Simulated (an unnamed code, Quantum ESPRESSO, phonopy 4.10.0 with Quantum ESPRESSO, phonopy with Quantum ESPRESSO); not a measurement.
# Sn (I4_1/amd): what a setting does to phonons from forces

Aim: how the phonons of Sn (I4_1/amd) from displaced cells move with one setting.

Method: DFT LDA, scalar-relativistic, plane waves, PseudoDojo norm-conserving pseudopotentials (first level), in Quantum ESPRESSO 7.5.

**1. The starting structure**

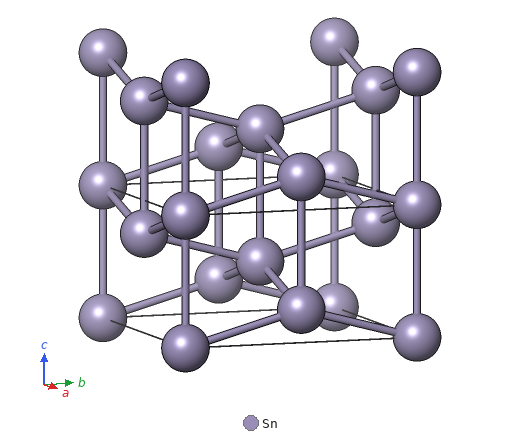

Start, viewed slightly off an axis; tin purple. 1×1×2 cells are drawn. This picture shows the conventional cell, with its axes. Some periodic images of atoms are drawn too.

Structure file:

```cif
data_structure
_symmetry_space_group_name_H-M 'I4_1/amd:1'
_symmetry_Int_Tables_number 141
_cell_length_a 5.8803
_cell_length_b 5.8803
_cell_length_c 3.1986
_cell_angle_alpha 90.000
_cell_angle_beta 90.000
_cell_angle_gamma 90.000
_cell_volume 110.60
loop_
_atom_site_label
_atom_site_type_symbol
_atom_site_symmetry_multiplicity
_atom_site_Wyckoff_symbol
_atom_site_fract_x
_atom_site_fract_y
_atom_site_fract_z
_atom_site_occupancy
Sn1 Sn 4 a 0.00000 0.50000 0.25000 1
```

**2. A first look**

A cheap run with smearing and empty bands tells whether the crystal has a gap, which sets the smearing width and the k meshes later on.

This step: DFT LDA, scalar-relativistic, plane waves, PAW; PAW set soft_1 (unnamed code).

Input file input.yaml:

```yaml
crystal:
  lattice:
    - [-2.9401404553, 2.9401404553, 1.5993019889]
    - [2.9401404553, -2.9401404553, 1.5993019889]
    - [2.9401404553, 2.9401404553, -1.5993019889]
  atoms:
    - { symbol: Sn, position: [0.75, 0.25, 0.5] }
    - { symbol: Sn, position: [0.0, 0.0, 0.0] }
kpoints:
  mp_grid: { grid: [6, 6, 6] }
hamiltonian:
  xc: lda
  pseudopotentials: { kind: paw, paw: { folder: soft_1 }, xc_functional: pbe }
scf:
  occupations: { method: gaussian, width: 0.1 }
output:
  forces: true
  stress: true
  eigenvalues: true
```

Launch:

```sh
$ dft run input.yaml --threads 4 --pin off --max-ram 9216MiB --backend cpu --events-out ev --progress --plain --runs-dir out
```

Numbers of over 12 decimals in the logs are rounded to 6 here.

The log of the run:

```text
Engine: dft, aarch64-unknown-linux-gnu
Pseudopotentials: kind: paw
Pseudopotential: Sn, paw, valence charge 14, recommended cutoff 420 eV (normal), soft_1/Sn.paw
Functional definition: SPW92
  exchange = slater_x
  correlation = pw_c
Crystal: 2 atoms, lattice volume = 55.300 Å³
Basis set: ecut = 420 eV, 1109 PW (Γ)
Bands: 18, of which v1, the nominal top of the filled ones, is band 14 counted from 1 (13 counted from 0)
Symmetry: 16 space group operations
Space group: I41/amd (ITA 141), of the structure as read, at distance tolerance 3.8e-5 Å
k-points: 30 of 216
Non-local potential: Sn, projectors of the file, l = 0: 2, l = 1: 2, l = 2: 2, l = 3: 1
PAW form: soft (Blöchl's): semilocal exchange-correlation on the pseudo side does not see the compensation charge
PAW frozen core: Sn, regenerated for the run's functional, and the local potential with it (the file was generated under x = pbe(κ = 0.804, μ = 0.219515), c = pbe(β = 0.066725))
[...]
E_ewald      = -2667.740604
  E_core_change = 0.849782  (= ΣΔE_core)
  E_smearing   = -0.007263  (= −TS)
  E_closure    = 0.000000  (closes the sum)
  Σ components = -11759.148587   (vs F -11759.148587, Δ=0.00e0)
--- Forces (eV/Å), atoms counted from 1 ---
  atom   1  Sn    -0.00000000     0.00000000     0.00000000
  atom   2  Sn    -0.00000000     0.00000000     0.00000000
  max |Σ_I F_I| component: 2.78e-17 eV/Å
--- Stress (GPa, compression-positive) ---
       -2.480294       0.000000       0.000000
        0.000000      -2.480294       0.000000
        0.000000      -0.000000      -3.676339
  P = ⅓ Tr σ = -2.8790 GPa (-28.790 kbar)
--- Band table (eV; the first three rows and the last of 30) ---
  k-point 0: bands = [... 10 lower, -0.8511, 6.3282, 8.2569, 8.2569, 13.2900, 16.2256, 16.2256, 16.8260]
  k-point 1: bands = [... 10 lower, -0.6060, 4.9300, 8.5479, 9.2368, 14.3844, 14.6625, 15.0919, 16.6332]
  k-point 2: bands = [... 10 lower, 0.1278, 2.9875, 9.4035, 10.3994, 12.5818, 13.2731, 16.2135, 16.3209]
  k-point 29: bands = [... 10 lower, 2.5932, 2.5932, 5.5153, 5.5153, 15.1527, 15.1527, 19.2284, 19.2284]
[key lines of the parts left out:]
SCF converged after 7 iterations
Free energy (F): -11759.148587 eV
Fermi energy:    10.297840 eV
```

It took 0.65 s on 4 threads of Arm Neoverse V1, shared host; peak memory 0.29 GiB; 2 s of CPU time.

Worked out from the results:

- pressure: -2.879 GPa
- volume per atom: 27.65 Å³
- gap on the k-mesh: 0 eV

No gap opens on this mesh, so smearing is kept; the start stands at -2.9 GPa.

**3. Relaxing the cell, Quantum ESPRESSO LDA**

A level has its own equilibrium cell, which is sought here. Plane waves with PseudoDojo NC potentials: the basis doesn't move with the atoms and converges with the cutoff.

This step: DFT LDA, scalar-relativistic, plane waves, PseudoDojo norm-conserving pseudopotentials (Quantum ESPRESSO 7.5).

Input file relax.py:

```python
import os
import numpy as np
from ase.io import read, write
from ase.calculators.espresso import Espresso, EspressoProfile
from ase.constraints import FixSymmetry
from ase.optimize import BFGS
from ase.filters import FrechetCellFilter

def calculator(label):
    return Espresso(profile=EspressoProfile(command='mpirun -n 4 pw.x -nk 4', pseudo_dir=os.path.abspath('pseudo')), directory=label,
                    pseudopotentials={'Sn': 'Sn.upf'}, kpts=(14, 14, 14),
                    input_data=dict(ecutwfc=75.0, ecutrho=300.0, occupations='smearing', smearing='fd', degauss=0.00735, conv_thr=1e-10,
                                    mixing_beta=0.7, electron_maxstep=200, tprnfor=True, tstress=True))

atoms = read('POSCAR')
atoms.set_constraint(FixSymmetry(atoms, symprec=1e-3))
atoms.calc = calculator('relax')
opt = BFGS(FrechetCellFilter(atoms), trajectory='relax.traj')
if not opt.run(fmax=0.002, steps=80):
    raise RuntimeError('relaxation not converged')
print('cell', atoms.cell.cellpar().round(4), 'volume per atom', round(atoms.get_volume() / len(atoms), 4))
```

Input file POSCAR:

```
Sn
 1.0000000000000000
    -2.9401404552999999    2.9401404552999999    1.5993019889000000
     2.9401404552999999   -2.9401404552999999    1.5993019889000000
     2.9401404552999999    2.9401404552999999   -1.5993019889000000
 Sn 
   2
Direct
  0.7500000000000000  0.2500000000000001  0.5000000000000000
 -0.0000000000000000  0.0000000000000000  0.0000000000000000
```

Launch:

```sh
$ python relax.py
```

The log of the run:

```text

```

The run was cut off at its time limit.

No relaxed cell came of it, so the runs below take the starting cell.

**4. Displaced cells, k mesh 5×5×5**

At the zone centre all cells move alike, so single atoms of the unit cell are moved, by 0.02 Å along the few directions that symmetry leaves unlike. No relaxation ended before, so this is the starting cell.

Input file forces.py:

```python
import os
import numpy as np
from ase.io import read, write
from ase.calculators.espresso import Espresso, EspressoProfile
from glob import glob

def calculator(label):
    return Espresso(profile=EspressoProfile(command='mpirun -n 4 pw.x -nk 4', pseudo_dir=os.path.abspath('pseudo')), directory=label,
                    pseudopotentials={'Sn': 'Sn.upf'}, kpts=(5, 5, 5),
                    input_data=dict(ecutwfc=64.0, ecutrho=256.0, occupations='smearing', smearing='fd', degauss=0.00735, conv_thr=1e-10,
                                    mixing_beta=0.7, electron_maxstep=200, tprnfor=True, tstress=False))

forces = []
for name in sorted(glob('POSCAR-*')):
    atoms = read(name, format='vasp')
    atoms.calc = calculator(name.replace('POSCAR', 'disp'))
    forces.append(atoms.get_forces())
    print(name, 'energy', round(atoms.get_potential_energy(), 6), 'eV  largest force', round(float(abs(forces[-1]).max()), 5), 'eV/A', flush=True)
np.save('forces.npy', np.array(forces))
```

POSCAR is that of step 3.

Input file displace.py:

```python
import phonopy
from phonopy.interface.calculator import read_crystal_structure, write_supercells_with_displacements

cell, info = read_crystal_structure('POSCAR', interface_mode='vasp')
ph = phonopy.Phonopy(cell, supercell_matrix=[1, 1, 1], primitive_matrix='P')
ph.generate_displacements(distance=0.02)
write_supercells_with_displacements('vasp', ph.supercell, ph.supercells_with_displacements)
ph.save('phonopy_disp.yaml')
print(len(ph.supercells_with_displacements), 'displaced supercells of', len(ph.supercell), 'atoms')
```

Launch:

```sh
$ python displace.py
$ python forces.py
```

The log of the run:

```text
POSCAR-001 energy -4276.483047 eV  largest force 0.03538 eV/A
```

The largest force component is 0.035 eV/Å.

**5. From forces to phonons, k mesh 5×5×5**

Forces over shifts give the constants, symmetry fills in the rest, and the drift of the forces is removed so that the acoustic modes vanish at Γ.

Input file phonons.py:

```python
import numpy as np
import phonopy

ph = phonopy.load('phonopy_disp.yaml', produce_fc=False, is_nac=False)
f = np.load('forces.npy')
ph.forces = f - f.mean(axis=1, keepdims=True)
ph.produce_force_constants()
ph.symmetrize_force_constants()
ph.run_qpoints([[0, 0, 0]])
print('THz', np.round(ph.qpoints.frequencies[0], 3))
ph.set_irreps([0, 0, 0], degeneracy_tolerance=0.05)
ph.show_irreps()
```

Launch:

```sh
$ python phonons.py
```

The log of the run:

```text
THz [-0.     0.     0.     1.56   3.299  3.299]

-------------------------------
  Irreducible representations
-------------------------------
q-point: [0. 0. 0.]
Point group: 4/mmm
Point group at q-point: 4/mmm

Original rotation matrices:

     1         2         3         4         5         6
 --------  --------  --------  --------  --------  --------
  1  0  0   0  1  0   0  1 -1   1  0 -1  -1  0  0   0 -1  0
  0  1  0   0  1 -1   1  0 -1   1  0  0  -1  0  1  -1  0  0
  0  0  1  -1  1  0   0  0 -1   1 -1  0  -1  1  0   0  0 -1

     7         8         9        10        11        12
 --------  --------  --------  --------  --------  --------
  0 -1  1  -1  0  1  -1  0  0   0 -1  0   0 -1  1  -1  0  1
  0 -1  0   0 -1  1   0 -1  0   0 -1  1  -1  0  1  -1  0  0
  1 -1  0   0  0  1   0  0 -1   1 -1  0   0  0  1  -1  1  0

    13        14        15        16
 --------  --------  --------  --------
  1  0  0   0  1  0   0  1 -1   1  0 -1
  1  0 -1   1  0  0   0  1  0   0  1 -1
  1 -1  0   0  0  1  -1  1  0   0  0 -1

Transformation matrix:

-0.500  0.500  0.500
 0.500 -0.500  0.500
 0.500  0.500 -0.500

Rotation matrices after transformation matrix:

     E        C4        C2        C4        C2'      C2''
 --------  --------  --------  --------  --------  --------
  1  0  0   0 -1  0  -1  0  0   0  1  0   1  0  0   0 -1  0
  0  1  0   1  0  0   0 -1  0  -1  0  0   0 -1  0  -1  0  0
  0  0  1   0  0  1   0  0  1   0  0  1   0  0 -1   0  0 -1

    C2'      C2''        i        S4        sgh       S4
 --------  --------  --------  --------  --------  --------
 -1  0  0   0  1  0  -1  0  0   0  1  0   1  0  0   0 -1  0
  0  1  0   1  0  0   0 -1  0  -1  0  0   0  1  0   1  0  0
  0  0 -1   0  0 -1   0  0 -1   0  0 -1   0  0 -1   0  0 -1

    sgv       sgd       sgv       sgd
 --------  --------  --------  --------
 -1  0  0   0  1  0   1  0  0   0 -1  0
  0  1  0   1  0  0   0 -1  0  -1  0  0
  0  0  1   0  0  1   0  0  1   0  0  1

Character table:

  1 (   0.000): Not found. Try adjusting tolerance value in IRREPS.
    ( 3,   0.0) ( 1,   0.0) ( 1, 180.0) ( 1,   0.0) ( 1, 180.0) ( 1, 180.0)
    ( 1, 180.0) ( 1, 180.0) ( 3, 180.0) ( 1, 180.0) ( 1,   0.0) ( 1, 180.0)
    ( 1,   0.0) ( 1,   0.0) ( 1,   0.0) ( 1,   0.0)

  4 (   1.560): B1g
    ( 1,   0.0) ( 1, 180.0) ( 1,   0.0) ( 1, 180.0) ( 1,   0.0) ( 1, 180.0)
    ( 1,   0.0) ( 1, 180.0) ( 1,   0.0) ( 1, 180.0) ( 1,   0.0) ( 1, 180.0)
    ( 1,   0.0) ( 1, 180.0) ( 1,   0.0) ( 1, 180.0)

  5 (   3.299): Eg
    ( 2,   0.0) ( 0,   0.0) ( 2, 180.0) ( 0,   0.0) ( 0,   0.0) ( 0,   0.0)
    ( 0,   0.0) ( 0,   0.0) ( 2,   0.0) ( 0,   0.0) ( 2, 180.0) ( 0,   0.0)
    ( 0,   0.0) ( 0,   0.0) ( 0,   0.0) ( 0,   0.0)
```

Numbers from this step:

```yaml
highest_optical_zone_centre_mode_no_lo_to_term: 110.0 cm⁻¹
lowest_optical_zone_centre_mode: 52.05 cm⁻¹
```

No LO-TO term; unit eigenvectors of the mass-weighted matrix. Modes at Γ:

```csv
mode,frequency (cm⁻¹)
1,0.0
2,0.0
3,0.0
4,52.0
5,110.0
6,110.0
```

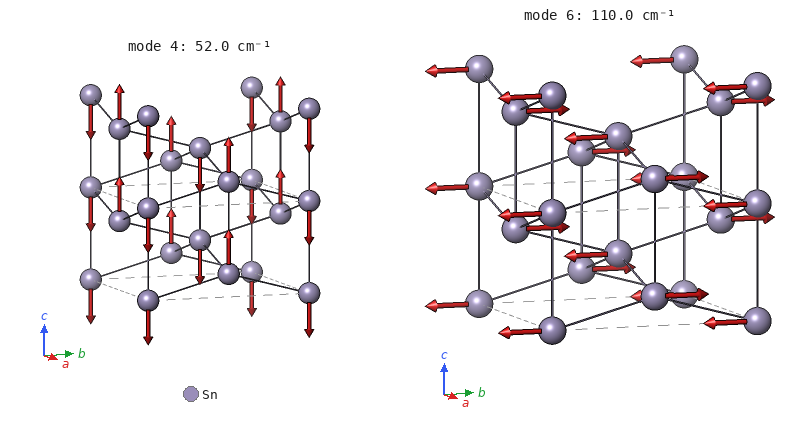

Displacement patterns of modes 4 and 6 at Γ; arrows are exaggerated. 1×1×2 conventional cells are drawn. Some periodic images of atoms are drawn too.

The lowest optical mode at Γ lies at 52 cm⁻¹.

**6. Displaced cells, k mesh 7×7×7**

Forces are sums over the zone, so the k mesh is scanned at a fixed cell. No relaxation ended before, so this is the starting cell.

Edit forces.py of step 4 so:

```diff
@@ -8,3 +8,3 @@
     return Espresso(profile=EspressoProfile(command='mpirun -n 4 pw.x -nk 4', pseudo_dir=os.path.abspath('pseudo')), directory=label,
-                    pseudopotentials={'Sn': 'Sn.upf'}, kpts=(5, 5, 5),
+                    pseudopotentials={'Sn': 'Sn.upf'}, kpts=(7, 7, 7),
                     input_data=dict(ecutwfc=64.0, ecutrho=256.0, occupations='smearing', smearing='fd', degauss=0.00735, conv_thr=1e-10,
```

POSCAR is that of step 4.

displace.py is that of step 4.

Launch:

```sh
$ python displace.py
$ python forces.py
```

The log of the run:

```text
POSCAR-001 energy -4276.493291 eV  largest force 0.03719 eV/A
```

The largest force component is 0.037 eV/Å.

**7. From forces to phonons, k mesh 7×7×7**

phonons.py is that of step 5.

Launch:

```sh
$ python phonons.py
```

The log of the run:

```text
THz [-0.    -0.     0.     1.024  3.382  3.382]

-------------------------------
  Irreducible representations
-------------------------------
q-point: [0. 0. 0.]
Point group: 4/mmm
Point group at q-point: 4/mmm

Original rotation matrices:

     1         2         3         4         5         6
 --------  --------  --------  --------  --------  --------
  1  0  0   0  1  0   0  1 -1   1  0 -1  -1  0  0   0 -1  0
  0  1  0   0  1 -1   1  0 -1   1  0  0  -1  0  1  -1  0  0
  0  0  1  -1  1  0   0  0 -1   1 -1  0  -1  1  0   0  0 -1

     7         8         9        10        11        12
 --------  --------  --------  --------  --------  --------
[...]
13        14        15        16
 --------  --------  --------  --------
  1  0  0   0  1  0   0  1 -1   1  0 -1
  1  0 -1   1  0  0   0  1  0   0  1 -1
  1 -1  0   0  0  1  -1  1  0   0  0 -1

Transformation matrix:

-0.500  0.500  0.500
 0.500 -0.500  0.500
 0.500  0.500 -0.500

Rotation matrices after transformation matrix:

     E        C4        C2        C4        C2'      C2''
 --------  --------  --------  --------  --------  --------
[...]
C2'      C2''        i        S4        sgh       S4
 --------  --------  --------  --------  --------  --------
[...]
0  1  0   1  0  0   0 -1  0  -1  0  0   0  1  0   1  0  0
  0  0 -1   0  0 -1   0  0 -1   0  0 -1   0  0 -1   0  0 -1

    sgv       sgd       sgv       sgd
 --------  --------  --------  --------
 -1  0  0   0  1  0   1  0  0   0 -1  0
  0  1  0   1  0  0   0 -1  0  -1  0  0
  0  0  1   0  0  1   0  0  1   0  0  1

Character table:

  1 (  -0.000): Not found. Try adjusting tolerance value in IRREPS.
    ( 3,   0.0) ( 1,   0.0) ( 1, 180.0) ( 1,   0.0) ( 1, 180.0) ( 1, 180.0)
    ( 1, 180.0) ( 1, 180.0) ( 3, 180.0) ( 1, 180.0) ( 1,   0.0) ( 1, 180.0)
    ( 1,   0.0) ( 1,   0.0) ( 1,   0.0) ( 1,   0.0)

  4 (   1.024): B1g
    ( 1,   0.0) ( 1, 180.0) ( 1,   0.0) ( 1, 180.0) ( 1,   0.0) ( 1, 180.0)
    ( 1,   0.0) ( 1, 180.0) ( 1,   0.0) ( 1, 180.0) ( 1,   0.0) ( 1, 180.0)
    ( 1,   0.0) ( 1, 180.0) ( 1,   0.0) ( 1, 180.0)

  5 (   3.382): Eg
    ( 2,   0.0) ( 0,   0.0) ( 2, 180.0) ( 0,   0.0) ( 0,   0.0) ( 0,   0.0)
    ( 0,   0.0) ( 0,   0.0) ( 2,   0.0) ( 0,   0.0) ( 2, 180.0) ( 0,   0.0)
    ( 0,   0.0) ( 0,   0.0) ( 0,   0.0) ( 0,   0.0)
```

The highest optical mode goes from 110.0 cm⁻¹ in the first run to 112.8 cm⁻¹ in the same cell.

**8. The two compared: Quantum ESPRESSO LDA PseudoDojo 64, k 5x5x5 and Quantum ESPRESSO LDA PseudoDojo 64, k 7x7x7**

Modes are matched by rank at each shared wavevector, so modes of unlike symmetry can be paired where their order differs.

Numbers from this step:

```
root-mean-square difference : 10.58 cm⁻¹
largest difference          : 17.89 cm⁻¹
```

Mode numbers are those of the first run; the acoustic modes at Γ are left out. Frequencies side by side, by row:

```csv
q (reciprocal lattice),mode,"Quantum ESPRESSO LDA PseudoDojo 64, k 5x5x5 (cm⁻¹)","Quantum ESPRESSO LDA PseudoDojo 64, k 7x7x7 (cm⁻¹)"
0 0 0,4,52.05,34.16
0 0 0,5,110,112.8
0 0 0,6,110,112.8
```

The largest difference on the solved modes is 17.9 cm⁻¹, 16 % of the first level's highest frequency, between 52 and 34 cm⁻¹ as paired by rank.

**9. Forces on displaced atoms, k mesh 10×10×10**

No relaxation ended before, so this is the starting cell.

Edit forces.py of step 6 so:

```diff
@@ -8,3 +8,3 @@
     return Espresso(profile=EspressoProfile(command='mpirun -n 4 pw.x -nk 4', pseudo_dir=os.path.abspath('pseudo')), directory=label,
-                    pseudopotentials={'Sn': 'Sn.upf'}, kpts=(7, 7, 7),
+                    pseudopotentials={'Sn': 'Sn.upf'}, kpts=(10, 10, 10),
                     input_data=dict(ecutwfc=64.0, ecutrho=256.0, occupations='smearing', smearing='fd', degauss=0.00735, conv_thr=1e-10,
```

POSCAR is that of step 6.

displace.py is that of step 6.

Launch:

```sh
$ python displace.py
$ python forces.py
```

The log of the run:

```text
POSCAR-001 energy -4276.46563 eV  largest force 0.04078 eV/A
```

The largest force component is 0.041 eV/Å.

**10. From forces to phonons, k mesh 10×10×10**

phonons.py is that of step 7.

Launch:

```sh
$ python phonons.py
```

The log of the run:

```text
THz [0.    0.    0.    1.319 3.543 3.543]

-------------------------------
  Irreducible representations
-------------------------------
q-point: [0. 0. 0.]
Point group: 4/mmm
Point group at q-point: 4/mmm

Original rotation matrices:

     1         2         3         4         5         6
 --------  --------  --------  --------  --------  --------
  1  0  0   0  1  0   0  1 -1   1  0 -1  -1  0  0   0 -1  0
  0  1  0   0  1 -1   1  0 -1   1  0  0  -1  0  1  -1  0  0
  0  0  1  -1  1  0   0  0 -1   1 -1  0  -1  1  0   0  0 -1

     7         8         9        10        11        12
 --------  --------  --------  --------  --------  --------
[...]
13        14        15        16
 --------  --------  --------  --------
  1  0  0   0  1  0   0  1 -1   1  0 -1
  1  0 -1   1  0  0   0  1  0   0  1 -1
  1 -1  0   0  0  1  -1  1  0   0  0 -1

Transformation matrix:

-0.500  0.500  0.500
 0.500 -0.500  0.500
 0.500  0.500 -0.500

Rotation matrices after transformation matrix:

     E        C4        C2        C4        C2'      C2''
 --------  --------  --------  --------  --------  --------
[...]
C2'      C2''        i        S4        sgh       S4
 --------  --------  --------  --------  --------  --------
[...]
0  1  0   1  0  0   0 -1  0  -1  0  0   0  1  0   1  0  0
  0  0 -1   0  0 -1   0  0 -1   0  0 -1   0  0 -1   0  0 -1

    sgv       sgd       sgv       sgd
 --------  --------  --------  --------
 -1  0  0   0  1  0   1  0  0   0 -1  0
  0  1  0   1  0  0   0 -1  0  -1  0  0
  0  0  1   0  0  1   0  0  1   0  0  1

Character table:

  1 (  -0.000): Not found. Try adjusting tolerance value in IRREPS.
    ( 3,   0.0) ( 1,   0.0) ( 1, 180.0) ( 1,   0.0) ( 1, 180.0) ( 1, 180.0)
    ( 1, 180.0) ( 1, 180.0) ( 3, 180.0) ( 1, 180.0) ( 1,   0.0) ( 1, 180.0)
    ( 1,   0.0) ( 1,   0.0) ( 1,   0.0) ( 1,   0.0)

  4 (   1.319): B1g
    ( 1,   0.0) ( 1, 180.0) ( 1,   0.0) ( 1, 180.0) ( 1,   0.0) ( 1, 180.0)
    ( 1,   0.0) ( 1, 180.0) ( 1,   0.0) ( 1, 180.0) ( 1,   0.0) ( 1, 180.0)
    ( 1,   0.0) ( 1, 180.0) ( 1,   0.0) ( 1, 180.0)

  5 (   3.543): Eg
    ( 2,   0.0) ( 0,   0.0) ( 2, 180.0) ( 0,   0.0) ( 0,   0.0) ( 0,   0.0)
    ( 0,   0.0) ( 0,   0.0) ( 2,   0.0) ( 0,   0.0) ( 2, 180.0) ( 0,   0.0)
    ( 0,   0.0) ( 0,   0.0) ( 0,   0.0) ( 0,   0.0)
```

The highest optical mode goes from 110 cm⁻¹ in the first run to 118 cm⁻¹ in the same cell.

**11. The two compared: Quantum ESPRESSO LDA PseudoDojo 64, k 5x5x5 and Quantum ESPRESSO LDA PseudoDojo 64, k 10x10x10**

Modes are paired by rank here, not by symmetry.

Worked out from the results:

| Item | Value |
| --- | --- |
| root-mean-square difference | 8.11 cm⁻¹ |
| largest difference | 8.14 cm⁻¹ |

Mode numbers are those of the first run; the acoustic modes at Γ are left out. Frequencies side by side, by row:

```csv
q (reciprocal lattice),mode,"Quantum ESPRESSO LDA PseudoDojo 64, k 5x5x5 (cm⁻¹)","Quantum ESPRESSO LDA PseudoDojo 64, k 10x10x10 (cm⁻¹)"
0 0 0,4,52.05,43.99
0 0 0,5,110,118.2
0 0 0,6,110,118.2
```

The largest difference on the solved modes is 8.1 cm⁻¹, 7.4 % of the first level's highest frequency, between 110 and 118 cm⁻¹ as paired by rank.

(Continued in part 2 of 2.)

[Host names and launcher messages were left out of these logs when they were recorded.]

[Logs are printed without paths, hosts, clocks, repeated set-up lines and the standing remarks that a program may print on its own settings, such as how far it seeks lower states.]

[Hosts, paths, dates, database ids (printed as entryN), source tags and the programs' standing remarks are cut or masked in the printed files.]
